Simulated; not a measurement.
## The vacancy V_Cl in Li2ZnCl4 (Fd-3m) at charge 0

One charge state (0) of a vacancy in Li2ZnCl4 (Fd-3m), run in a cell of 56 host atoms with 1 Cl taken out.

Method: plane-wave PAW DFT, PBEsol; relaxation and single points of a defect supercell.

## (1) The structure

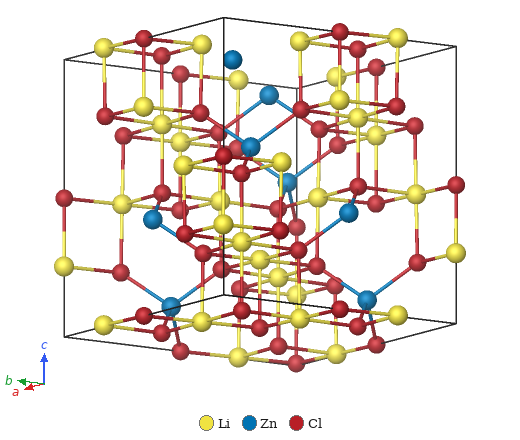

The starting structure, seen from a free direction (lithium yellow, zinc blue, chlorine red). Bonds to atoms that aren't drawn are left out. Some periodic images of atoms are drawn too.

The cell holds 55 atoms: 16 Li, 8 Zn and 31 Cl. Cell: a = 10.231 Å, b = 10.231 Å, c = 10.231 Å, α = 90.0°, β = 90.0°, γ = 90.0°. It derives from Li2ZnCl4 (space group Fd-3m). Nearest the centre at fractional (0.378, 0.622, 0.622): Zn22 at 2.27 Å, Li12 at 2.52 Å, Li6 at 2.52 Å, Li1 at 2.52 Å, Cl50 at 3.52 Å, Cl55 at 3.52 Å, Cl32 at 3.52 Å, Cl47 at 3.62 Å.

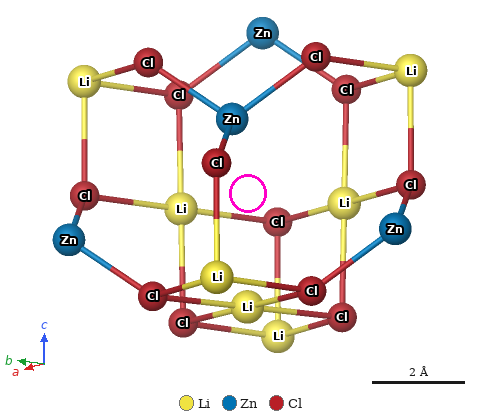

The atoms within 5 Å of the centre. A ring marks the centre wherever it is empty.

Known beforehand: the electronic dielectric constant, 3.24, and the static one, 8.06, computed on the host (DFPT, PBEsol).

The cell's shortest repeat is 10.2 Å.

The total moment is held at 1 μB.

## (2) Relaxing the atoms, PBEsol

Each atom starts 0.05 Å or so off its site in a random direction: a symmetric start keeps its symmetry, and would miss off-centre moves and Jahn–Teller distortions. Forces are taken at the zone centre alone. The electron count is odd, so at least one spin is unpaired; this run locks the moment at 1 μB.

q0_M1.relax/input.yaml reads:

```yaml
crystal:
  lattice:
    - [10.2311792, 0.0, 0.0]
    - [0.0, 10.2311792, 0.0]
    - [0.0, 0.0, 10.2311792]
  atoms:
    - { symbol: Li, position: [0.375, 0.375, 0.625] }
    - { symbol: Li, position: [0.375, 0.875, 0.125] }
    - { symbol: Li, position: [0.875, 0.375, 0.125] }
    - { symbol: Li, position: [0.875, 0.875, 0.625] }
    - { symbol: Li, position: [0.375, 0.125, 0.875] }
    - { symbol: Li, position: [0.375, 0.625, 0.375] }
    - { symbol: Li, position: [0.875, 0.125, 0.375] }
    - { symbol: Li, position: [0.875, 0.625, 0.875] }
    - { symbol: Li, position: [0.125, 0.125, 0.625] }
    - { symbol: Li, position: [0.125, 0.625, 0.125] }
    - { symbol: Li, position: [0.625, 0.125, 0.125] }
    - { symbol: Li, position: [0.625, 0.625, 0.625] }
    - { symbol: Li, position: [0.125, 0.375, 0.875] }
    - { symbol: Li, position: [0.125, 0.875, 0.375] }
    - { symbol: Li, position: [0.625, 0.375, 0.375] }
    - { symbol: Li, position: [0.625, 0.875, 0.875] }
    - { symbol: Zn, position: [0.0, 0.0, 0.0] }
    - { symbol: Zn, position: [0.0, 0.5, 0.5] }
    - { symbol: Zn, position: [0.5, 0.0, 0.5] }
    - { symbol: Zn, position: [0.5, 0.5, 0.0] }
    - { symbol: Zn, position: [0.25, 0.25, 0.25] }
    - { symbol: Zn, position: [0.25, 0.75, 0.75] }
    - { symbol: Zn, position: [0.75, 0.25, 0.75] }
    - { symbol: Zn, position: [0.75, 0.75, 0.25] }
    - { symbol: Cl, position: [0.37836869, 0.12163131, 0.12163131] }
    - { symbol: Cl, position: [0.37836869, 0.62163131, 0.62163131] }
    - { symbol: Cl, position: [0.87836869, 0.12163131, 0.62163131] }
    - { symbol: Cl, position: [0.87836869, 0.62163131, 0.12163131] }
    - { symbol: Cl, position: [0.37163131, 0.37163131, 0.87163131] }
    - { symbol: Cl, position: [0.37163131, 0.87163131, 0.37163131] }
    - { symbol: Cl, position: [0.87163131, 0.37163131, 0.37163131] }
    - { symbol: Cl, position: [0.87163131, 0.87163131, 0.87163131] }
    - { symbol: Cl, position: [0.37836869, 0.37836869, 0.37836869] }
    - { symbol: Cl, position: [0.37836869, 0.87836869, 0.87836869] }
    - { symbol: Cl, position: [0.87836869, 0.37836869, 0.87836869] }
    - { symbol: Cl, position: [0.87836869, 0.87836869, 0.37836869] }
    - { symbol: Cl, position: [0.37163131, 0.12836869, 0.62836869] }
    - { symbol: Cl, position: [0.37163131, 0.62836869, 0.12836869] }
    - { symbol: Cl, position: [0.87163131, 0.12836869, 0.12836869] }
    - { symbol: Cl, position: [0.87163131, 0.62836869, 0.62836869] }
    - { symbol: Cl, position: [0.12836869, 0.37163131, 0.62836869] }
    - { symbol: Cl, position: [0.12836869, 0.87163131, 0.12836869] }
    - { symbol: Cl, position: [0.62836869, 0.37163131, 0.12836869] }
    - { symbol: Cl, position: [0.62836869, 0.87163131, 0.62836869] }
    - { symbol: Cl, position: [0.12836869, 0.12836869, 0.87163131] }
    - { symbol: Cl, position: [0.12836869, 0.62836869, 0.37163131] }
    - { symbol: Cl, position: [0.62836869, 0.12836869, 0.37163131] }
    - { symbol: Cl, position: [0.62836869, 0.62836869, 0.87163131] }
    - { symbol: Cl, position: [0.12163131, 0.37836869, 0.12163131] }
    - { symbol: Cl, position: [0.12163131, 0.87836869, 0.62163131] }
    - { symbol: Cl, position: [0.62163131, 0.37836869, 0.62163131] }
    - { symbol: Cl, position: [0.62163131, 0.87836869, 0.12163131] }
    - { symbol: Cl, position: [0.12163131, 0.12163131, 0.37836869] }
    - { symbol: Cl, position: [0.12163131, 0.62163131, 0.87836869] }
    - { symbol: Cl, position: [0.62163131, 0.12163131, 0.87836869] }
    - { symbol: Cl, position: [0.62163131, 0.62163131, 0.37836869] }
  supercell: [1, 1, 1]
  defects: [{ vacancy: 25 }]
basis:
  ecutwfc: 420
  xc_grid: 2
hamiltonian:
  xc: pbesol
kpoints:
  mp_grid: { grid: [1, 1, 1] }
magnetization:
  spin_polarized: true
  initial_magnetization: 1
  spin_locking: { lock_magnetization: hard }
scf:
  occupations: { method: fixed }
  max_iter: 80
output:
  forces: true
  charged_corrections: { epsilon: 3.24, static_epsilon: 8.06 }
relax:
  f_tol: 0.02
  max_steps: 80
  random_displacement: { amplitude: 0.05, seed: 1552 }
checkpoint:
  write: "../q0_M1.relax.run"
  compress: false
  write_wavefunctions: true
  write_every: 100000
```

On the command line:

```console
$ dft run input.yaml --threads 4 --pin off --max-ram 6594MiB --backend cpu --events-out ev --progress --plain --runs-dir out
```

Numbers of over 12 decimals in the logs are rounded to 6 here.

Output:

```text
[... repeated set-up lines and file paths are left out, and long positions are rounded to six places ...]
Engine: dft, aarch64-unknown-linux-gnu
Pseudopotentials: kind: paw
Pseudopotential: Li, paw, valence charge 3, recommended cutoff 420 eV (normal), Li.paw
Pseudopotential: Zn, paw, valence charge 12, recommended cutoff 420 eV (normal), Zn.paw
Pseudopotential: Cl, paw, valence charge 7, recommended cutoff 420 eV (normal), Cl.paw
Functional definition: PBEsol
  exchange = pbesol_x
  correlation = pbesol_c
Crystal: 55 atoms, lattice volume = 1070.969 Å³
Basis set: ecut = 420 eV, 20863 PW (Γ), exchange–correlation on 144×144×144 points (8 copies of the dense FFT grid, shifted against one another)
Bands: 236, of which v1, the nominal top of the filled ones, is band 181 counted from 1 (180 counted from 0)
Symmetry: 1 space group operations
k-points: 1
Non-local potential: Li, projectors of the file, l = 0: 3, l = 1: 2, l = 2: 1
Non-local potential: Zn, projectors of the file, l = 0: 2, l = 1: 2, l = 2: 3, l = 3: 1
Non-local potential: Cl, projectors of the file, l = 0: 2, l = 1: 2, l = 2: 2
PAW form: soft (Blöchl's): semilocal exchange-correlation on the pseudo side does not see the compensation charge
PAW frozen core: Zn, regenerated for the run's functional, and the local potential with it (the file was generated under x = pbe(κ = 0.804, μ = 0.219515), c = pbe(β = 0.066725))
PAW frozen core: Cl, regenerated for the run's functional, and the local potential with it (the file was generated under x = pbe(κ = 0.804, μ = 0.219515), c = pbe(β = 0.066725))
PAW one-centre angular grid: Li, 110 points (default); XC on 64 Gauss nodes
PAW one-centre angular grid: Zn, 590 points (default); XC on 64 Gauss nodes
PAW one-centre angular grid: Cl, 110 points (default); XC on 64 Gauss nodes
Initial density: superposition of atomic densities (chi_scale 0.1, normalization cell, long waves kept (reshape's long-wave potential 0.24 eV rms))
Starting moments: Σ|m| = 1 μB on 55 of 55 sites
Initial wavefunctions: pseudopotential atomic-orbital guess
Functional: x = pbesol(κ = 0.804, μ = 0.123457), c = pbesol(β = 0.046)
SCF iter   1: F=—  HF=-62477.855037 eV  |F-HF|=—  |Δ(HF+E_count)|=         —  Δρ=3.79e-2 (↑3.62e-2 ↓3.79e-2)  dr2=3.96e1  dr2_m=6.73e-2  M=1.000 μB ∫|m|=1.020 μB  β_m=0.30  ethr=3.10e-3  ⟨swp⟩=5.0  Hψ=1510  notcnv=0  defer=106
preconditioner: auto → Resta (q_TF=auto, 2.276 Å⁻¹)  ε∞=3.2  [insulator: Δε(μ)=1.162 eV  Ē_g=13.890 eV  n_scr=202 (ndim 8)  ℏωp=20.6 eV  f_vac=0.003  ε∞_Penn≈3.2]
spin=Collinear: Resta preconditioning applied to the charge; magnetization (m = ρ↑ − ρ↓) channel mixes plain (no charge-response kernel on spin).
SCF iter   2: F=—  HF=-62466.041591 eV  |F-HF|=—  |Δ(HF+E_count)|=    1.18e1  Δρ=1.90e-2 (↑1.78e-2 ↓1.90e-2)  dr2=1.08e1  dr2_m=3.08e-2  M=1.000 μB ∫|m|=1.024 μB  β_m=0.41  ethr=3.10e-3  ⟨swp⟩=2.5  Hψ=761  notcnv=0  defer=107
SCF iter   3: F=—  HF=-62461.872554 eV  |F-HF|=—  |Δ(HF+E_count)|=    4.17e0  Δρ=5.67e-3 (↑5.03e-3 ↓5.67e-3)  dr2=1.25e0  dr2_m=5.93e-3  M=1.000 μB ∫|m|=1.048 μB  β_m=0.53  ethr=2.98e-3  ⟨swp⟩=2.0  Hψ=649  notcnv=0  defer=107
SCF iter   4: F=—  HF=-62461.454071 eV  |F-HF|=—  |Δ(HF+E_count)|=   4.18e-1  Δρ=1.51e-3 (↑1.51e-3 ↓1.47e-3)  dr2=1.09e-1  dr2_m=4.35e-4  M=1.000 μB ∫|m|=1.071 μB  β_m=0.77  ethr=3.48e-4  ⟨swp⟩=2.0  Hψ=759  notcnv=0  defer=107
SCF iter   5: F=—  HF=-62461.534840 eV  |F-HF|=—  |Δ(HF+E_count)|=   8.08e-2  Δρ=4.63e-4 (↑4.63e-4 ↓4.60e-4)  dr2=7.41e-3  dr2_m=2.59e-6  M=1.000 μB ∫|m|=1.080 μB  β_m=0.82  ethr=3.02e-5  ⟨swp⟩=2.0  Hψ=704  notcnv=0  defer=107
SCF iter   6: F=—  HF=-62461.537231 eV  |F-HF|=—  |Δ(HF+E_count)|=   2.39e-3  Δρ=2.41e-4 (↑2.39e-4 ↓2.41e-4)  dr2=1.51e-3  dr2_m=2.63e-7  M=1.000 μB ∫|m|=1.081 μB  β_m=0.68  ethr=2.05e-6  ⟨swp⟩=2.0  Hψ=704  notcnv=0  defer=107
SCF iter   7: F=—  HF=-62461.536635 eV  |F-HF|=—  |Δ(HF+E_count)|=   5.96e-4  Δρ=8.69e-5 (↑8.69e-5 ↓8.18e-5)  dr2=2.24e-4  dr2_m=2.83e-7  M=1.000 μB ∫|m|=1.081 μB  β_m=0.76  ethr=4.18e-7  ⟨swp⟩=2.0  Hψ=646  notcnv=0  defer=107
SCF iter   8: F=—  HF=-62461.536856 eV  |F-HF|=—  |Δ(HF+E_count)|=   2.21e-4  Δρ=1.73e-5 (↑1.69e-5 ↓1.73e-5)  dr2=1.35e-5  dr2_m=7.30e-8  M=1.000 μB ∫|m|=1.081 μB  β_m=0.79  ethr=6.20e-8  ⟨swp⟩=2.0  Hψ=646  notcnv=0  defer=107
SCF iter   9: F=-62461.536876 eV  HF=-62461.536875 eV  |F-HF|=1.67e-7  |Δ(HF+E_count)|=   1.92e-5  Δρ=6.87e-6 (↑6.87e-6 ↓6.27e-6)  dr2=1.55e-6  dr2_m=7.11e-9  M=1.000 μB ∫|m|=1.081 μB  ethr=2.77e-9  ⟨swp⟩=3.0  Hψ=1170  notcnv=0
SCF 1 converged in 9 iterations: F = -62461.536876 eV  dr2 = 1.55e-6
  greatest PAW one-centre occupation: 1.000 electrons in one spin orbital (limit 2), on the Li atom at site 2 (counted from 0), in its partial waves of l = 0
relax step   1: F+E_penalty+E_count = -62461.53687563 eV  Δ(F+E_penalty+E_count) = +0.000e0 eV  max|allowed force component| = 5.693e-1 eV/Å  Δτ_max = 0.0000 Å  (9 SCF iters, dr2 threshold 1.00e-5 eV, accepted)
[... the SCF cycles and remarks between the steps are left out from here to the last step ...]
relax step   2: F+E_penalty+E_count = -62461.85346619 eV  Δ(F+E_penalty+E_count) = -3.166e-1 eV  max|allowed force component| = 3.343e-1 eV/Å  Δτ_max = 0.1505 Å  (7 SCF iters, dr2 threshold 2.03e-5 eV, accepted)
relax step   3: F+E_penalty+E_count = -62461.99743263 eV  Δ(F+E_penalty+E_count) = -1.440e-1 eV  max|allowed force component| = 1.095e-1 eV/Å  Δτ_max = 0.2000 Å  (7 SCF iters, dr2 threshold 6.98e-6 eV, accepted)
relax step   4: F+E_penalty+E_count = -62462.01950663 eV  Δ(F+E_penalty+E_count) = -2.207e-2 eV  max|allowed force component| = 2.504e-2 eV/Å  Δτ_max = 0.0566 Å  (7 SCF iters, dr2 threshold 1.28e-6 eV, accepted)
SCF iter   1: F=—  HF=-62462.021680 eV  |F-HF|=—  |Δ(HF+E_count)|=         —  Δρ=3.95e-4 (↑3.37e-4 ↓3.95e-4)  dr2=3.39e-3  dr2_m=3.21e-5  M=1.000 μB ∫|m|=1.084 μB  β_m=0.30  ethr=1.03e-5  ⟨swp⟩=5.0  Hψ=1022  notcnv=0  defer=107
SCF iter   2: F=—  HF=-62462.020984 eV  |F-HF|=—  |Δ(HF+E_count)|=   6.96e-4  Δρ=2.65e-4 (↑2.23e-4 ↓2.65e-4)  dr2=1.43e-3  dr2_m=1.55e-5  M=1.000 μB ∫|m|=1.084 μB  β_m=0.57  ethr=9.39e-7  ⟨swp⟩=2.0  Hψ=682  notcnv=0  defer=107
SCF iter   3: F=—  HF=-62462.020559 eV  |F-HF|=—  |Δ(HF+E_count)|=   4.25e-4  Δρ=2.93e-5 (↑2.76e-5 ↓2.93e-5)  dr2=3.07e-5  dr2_m=3.24e-7  M=1.000 μB ∫|m|=1.084 μB  β_m=0.78  ethr=3.97e-7  ⟨swp⟩=2.0  Hψ=648  notcnv=0  defer=97
SCF iter   4: F=—  HF=-62462.021600 eV  |F-HF|=—  |Δ(HF+E_count)|=   1.04e-3  Δρ=2.24e-5 (↑2.24e-5 ↓2.17e-5)  dr2=1.30e-5  dr2_m=8.84e-9  M=1.000 μB ∫|m|=1.084 μB  β_m=0.63  ethr=8.50e-9  ⟨swp⟩=2.0  Hψ=692  notcnv=0  defer=94
SCF iter   5: F=—  HF=-62462.021592 eV  |F-HF|=—  |Δ(HF+E_count)|=   7.66e-6  Δρ=4.54e-6 (↑4.26e-6 ↓4.54e-6)  dr2=9.35e-7  dr2_m=2.02e-9  M=1.000 μB ∫|m|=1.084 μB  β_m=0.69  ethr=3.61e-9  ⟨swp⟩=2.0  Hψ=645  notcnv=0  defer=94
SCF iter   6: F=—  HF=-62462.021592 eV  |F-HF|=—  |Δ(HF+E_count)|=   5.10e-8  Δρ=1.34e-6 (↑1.31e-6 ↓1.34e-6)  dr2=1.47e-7  dr2_m=3.50e-10  M=1.000 μB ∫|m|=1.084 μB  β_m=0.84  ethr=2.59e-10  ⟨swp⟩=2.0  Hψ=611  notcnv=0  defer=94
SCF iter   7: F=-62462.021592 eV  HF=-62462.021592 eV  |F-HF|=6.98e-10  |Δ(HF+E_count)|=   4.35e-8  Δρ=3.65e-7 (↑3.65e-7 ↓3.49e-7)  dr2=9.30e-9  dr2_m=6.68e-11  M=1.000 μB ∫|m|=1.084 μB  ethr=2.77e-11  ⟨swp⟩=3.5  Hψ=1203  notcnv=0
SCF 5 converged in 7 iterations: F = -62462.021592 eV  dr2 = 9.30e-9
relax step   5: F+E_penalty+E_count = -62462.02159196 eV  Δ(F+E_penalty+E_count) = -2.085e-3 eV  max|allowed force component| = 1.323e-2 eV/Å  Δτ_max = 0.0119 Å  (7 SCF iters, accepted)
NSCF: frozen V_eff on 1 k-points
the band table was solved once a step of the walk had ended and its energy, with any forces and stress, was formed, with the checks that follow a solve (2293 applications of the Hamiltonian). They found nothing against the state; [...]
SCF converged after 7 iterations
Stability checked in part: among states of this total moment the steps that led to this state did not find it unstable. No probe was made; neither looks for a lower state of another moment (fixed_total_moment; see scf.lower_state_search)
Magnetization: 1.0000 μB (181.0000 up, 180.0000 down)
Absolute magnetization: 1.0660 μB (∫|ρ↑−ρ↓|, with the PAW one-centre terms)
Spin contamination: 0.0021 ħ² per cell (⟨S²⟩ above its minimum at these occupations)
Per-site moments (μB) at R_I (Å): [(0.00147192, 0.979775), (0.0020336, 1.010775), (0.000254643, 1.038533), [... 52 left out ...]
Free energy (F): -62462.021592 eV
Harris-Foulkes:  -62462.021592 eV  (|F-HF|=6.98e-10)
Internal energy: -62462.021592 eV  (E = F + TS)
E sigma→0 (E₀):  -62462.021592 eV
Fermi energy:    4.819872 (↑ 4.819872, ↓ 1.988765) eV
--- Per-component energies (eV) ---
  E_band       = -2139.443185
  E_kinetic    = 6393.872475
  E_local      = -26573.052524  (includes V_loc(G=0)·N_el)
  E_nonlocal   = 5318.255538
  E_hartree    = 10219.439554
  E_xc         = -4536.826444
  E_vxc        = -4399.203646  (∫ρ·V_xc dr)
  E_paw        = -34564.464476  (= ΣΔE_a)
  E_vpaw       = -3318.191626  (= ΣTr[D̂ρ^β])
  E_aug_tail   = 0.000070  (compensation charges beyond the density's cutoff)
  E_ewald      = -18728.056019
  E_core_change = 8.810235  (= ΣΔE_core)
  E_smearing   = -0.000000  (= −TS)
  E_closure    = -0.000000  (closes the sum)
  Σ components = -62462.021592   (vs F -62462.021592, Δ=0.00e0)
--- Forces (eV/Å), atoms counted from 1 ---
  atom   1  Li     0.01127953    -0.00488464    -0.00649521
  atom   2  Li    -0.00136177    -0.00101093     0.00120189
  [... 3 atoms left out ...]
  atom   6  Li     0.00951313    -0.00319411    -0.00030083
  [... 5 atoms left out ...]
  atom  12  Li     0.00132919    -0.00792140    -0.00768748
  [... 9 atoms left out ...]
  atom  22  Zn    -0.00372692     0.00353698     0.00655591
  [... 5 atoms left out ...]
  atom  28  Cl     0.00206203    -0.00288645     0.00525097
  [... 3 atoms left out ...]
  atom  32  Cl    -0.00316121     0.00145109     0.00349766
  [... 10 atoms left out ...]
  atom  43  Cl     0.00187219     0.00283116     0.00043563
  [... 3 atoms left out ...]
  atom  47  Cl     0.00459243     0.00581140     0.00404386
  [... 2 atoms left out ...]
  atom  50  Cl    -0.00352336    -0.00220529     0.00201927
  [... 4 atoms left out ...]
  atom  55  Cl    -0.00725869     0.00645335    -0.00042055
  max |Σ_I F_I| component: 1.93e-5 eV/Å
--- Band table (eV) ---
  k-point 0 ↑: bands = ["-41.0085", "-41.0081", "-41.0047", "-40.9419", [... 228 left out ...] "11.7321", "11.7676", "11.8401", "11.8404"]
  k-point 0 ↓: bands = ["-41.0065", "-41.0062", "-41.0028", "-40.9417", [... 228 left out ...] "11.7489", "11.7764", "11.8525", "11.8528"]
--- Relaxed structure (5 steps of the walk, 5 accepted, 0 SCFs on fresh bases) ---
  F+E_penalty+E_count = -62462.02159196 eV   max|allowed force component| = 1.323e-2 eV/Å
  atoms:
    - { symbol: Li, position: [0.377041, 0.353355, 0.622798] }
    - { symbol: Li, position: [0.371779, 0.878071, 0.121461] }
    [... 3 atoms left out ...]
    - { symbol: Li, position: [0.377293, 0.622489, 0.352879] }
    [... 5 atoms left out ...]
    - { symbol: Li, position: [0.647147, 0.622964, 0.622869] }
    [... 9 atoms left out ...]
    - { symbol: Zn, position: [0.260991, 0.739403, 0.739048] }
    [... 5 atoms left out ...]
    - { symbol: Cl, position: [0.370868, 0.373696, 0.866425] }
    [... 3 atoms left out ...]
    - { symbol: Cl, position: [0.377422, 0.383060, 0.383004] }
    [... 10 atoms left out ...]
    - { symbol: Cl, position: [0.626510, 0.866618, 0.629097] }
    [... 3 atoms left out ...]
    - { symbol: Cl, position: [0.626606, 0.629122, 0.866422] }
    [... 2 atoms left out ...]
    - { symbol: Cl, position: [0.617059, 0.383267, 0.622824] }
    [... 4 atoms left out ...]
    - { symbol: Cl, position: [0.617221, 0.622646, 0.383162] }
```

Wall time 51 s (4 threads of Arm Neoverse V2, shared host); peak memory 1.7 GiB.

Step by step:

| step | energy less that of the first step (eV) | largest force component (eV/Å) |
| --- | --- | --- |
| 1 | 0.0000 | 0.5693 |
| 2 | -0.3166 | 0.3343 |
| 3 | -0.4606 | 0.1095 |
| 4 | -0.4826 | 0.0250 |
| 5 | -0.4847 | 0.0132 |

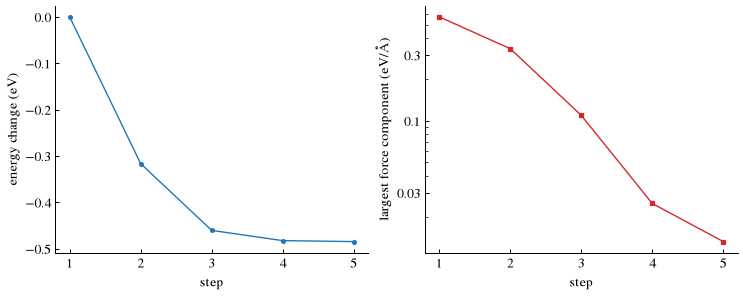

Energy and largest force along the relaxation.

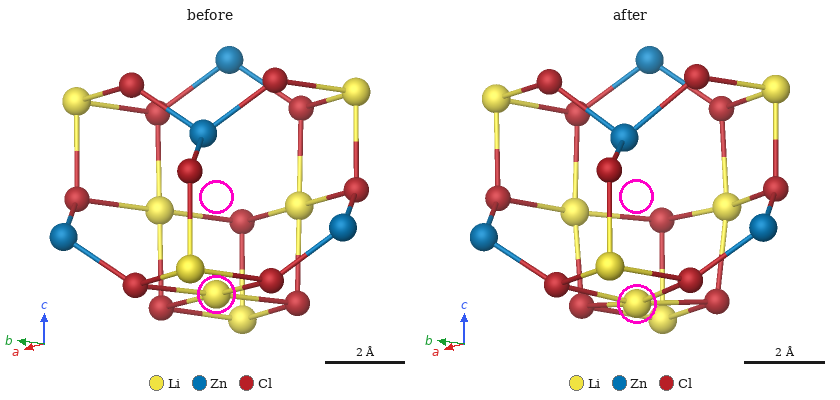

Before and after: the atoms that start within 5 Å of the centre. Li6, which moves most, is ringed if it is among them. A ring with no atom in it marks the empty centre.

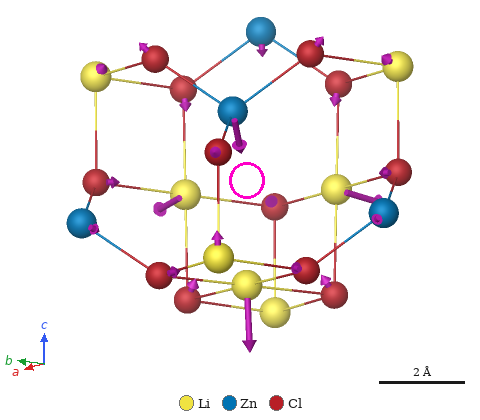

Displacements in the relaxation from the typed sites near the centre, exaggerated, the mean shift taken out; the longest in the cell stands for 0.23 Å. A ring marks the centre wherever it is empty.

The atoms that moved most (Å, from the sites as typed, ahead of the random displacement, the mean shift of all atoms taken out):

| atom | dx | dy | dz | length |
| --- | --- | --- | --- | --- |
| Li6 | 0.026 | -0.031 | -0.230 | 0.233 |
| Li12 | 0.229 | -0.026 | -0.025 | 0.231 |
| Li1 | 0.023 | -0.226 | -0.026 | 0.229 |
| Zn22 | 0.115 | -0.113 | -0.116 | 0.198 |
| Cl37 | -0.002 | 0.002 | -0.077 | 0.077 |
| Cl39 | 0.077 | 0.004 | 0.002 | 0.077 |
| Cl36 | -0.003 | -0.077 | 0.002 | 0.077 |
| Li14 | -0.013 | 0.014 | 0.062 | 0.065 |

The largest force component ends at 0.0132 eV/Å, within the tolerance of 0.02 eV/Å. The energy fell by 0.48 eV, counted from the randomly displaced start.

The atoms nearest to the centre after the run:

| atom | distance (Å) |
| --- | --- |
| Zn22 | 2.083 |
| Li1 | 2.745 |
| Li6 | 2.750 |
| Li12 | 2.750 |
| Cl50 | 3.451 |
| Cl32 | 3.452 |
| Cl55 | 3.453 |
| Cl40 | 3.564 |
| Cl45 | 3.565 |
| Cl28 | 3.566 |
| Cl29 | 3.566 |
| Cl47 | 3.568 |
| Cl43 | 3.568 |

(Part 1 of 2 ends here.)

[Logs are printed without paths, hosts, clocks, repeated set-up lines and the standing remarks that a program may print on its own settings, such as how far it seeks lower states.]

[Hosts, paths, dates, database ids (printed as entryN), source tags and the programs' standing remarks are cut or masked in the printed files.]

[A defect's name tells the site on which it was built; relaxed atoms can leave that site.]

[For some hosts the program warned that the k-mesh of the response run may be too coarse for force constants and the static dielectric constant; such warnings are not shown here.]
